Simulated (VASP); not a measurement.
The system is TlCl, space group Pm-3m.

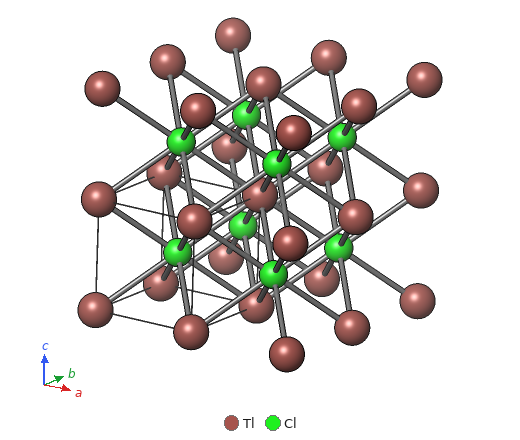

The structure (thallium brown, chlorine green). 2×2×2 cells are drawn. Some periodic images of atoms are drawn too.

```xyz
2
Lattice="3.8340 0.0000 0.0000 0.0000 3.8340 0.0000 0.0000 0.0000 3.8340" Properties=species:S:1:pos:R:3 pbc="T T T"
Tl    0.0000    0.0000    0.0000
Cl    1.9170    1.9170    1.9170
```

Level of theory: PBE, spin-orbit coupling; plane waves and PAW (Tl_d, Cl), in VASP 6.6.1. Run with PAW datasets (Tl_d, Cl), PAW release PBE 64, 7×7×7 k-mesh, ENCUT 400 eV, ISMEAR 0, SIGMA 0.05 eV. Independent particles: no excitons, no quasiparticle shift.

The database entry behind the starting cell differs from later determinations by our own check (0.1 to 0.3 % short, probably kX units), so it need not match the best structure at ambient conditions.

Q: Predict the real dielectric function against photon energy.

Below the first absorption Re ε rises steadily from its static value, 5.92 (n = √ε = 2.43), as the Kramers-Kronig relation demands.

Table of real dielectric function, xx by photon energy:

| photon energy (eV) | real dielectric function, xx |
| --- | --- |
| 0 | 5.92 |
| 1 | 6.14 |
| 2 | 7.10 |
| 3 | 9.47 |
| 4 | 9.48 |
| 5 | 0.298 |
| 6 | -0.631 |
| 7 | 1.31 |
| 8 | 0.494 |
| 9 | -0.405 |
| 10 | 0.551 |
| 11 | 0.0658 |
| 12 | 0.120 |
| 13 | 0.969 |
| 14 | 0.738 |
| 15 | -0.240 |
| 16 | -0.155 |
| 17 | -0.0355 |
| 18 | 0.113 |
| 19 | 0.0363 |
| 20 | 0.322 |
| 21 | 0.336 |
| 22 | 0.606 |
| 23 | 0.613 |
| 24 | 0.748 |

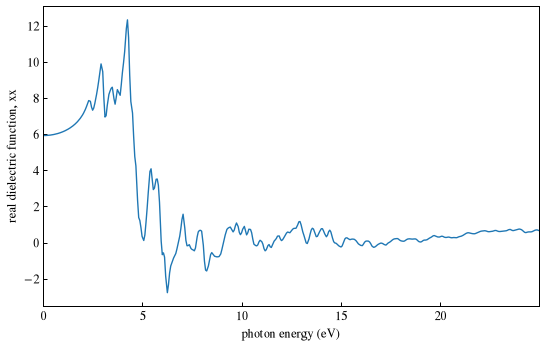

Real dielectric function, xx, plotted against photon energy.

The run (VASP, SCF and optical response, PBE, spin-orbit, TlCl, 2 atoms, k-mesh 7×7×7, cutoff 400 eV) took 25 s on 4 MPI ranks of Intel Xeon 6975P-C (Granite Rapids), shared host.

[Lines on the potential files, build, host, timing and source positions are cut from VASP's logs without a mark.]

[Logs are printed without paths, hosts, clocks, repeated set-up lines and the standing remarks that a program may print on its own settings, such as how far it seeks lower states.]

[Hosts, paths, dates, database ids (printed as entryN), source tags and the programs' standing remarks are cut or masked in the printed files.]
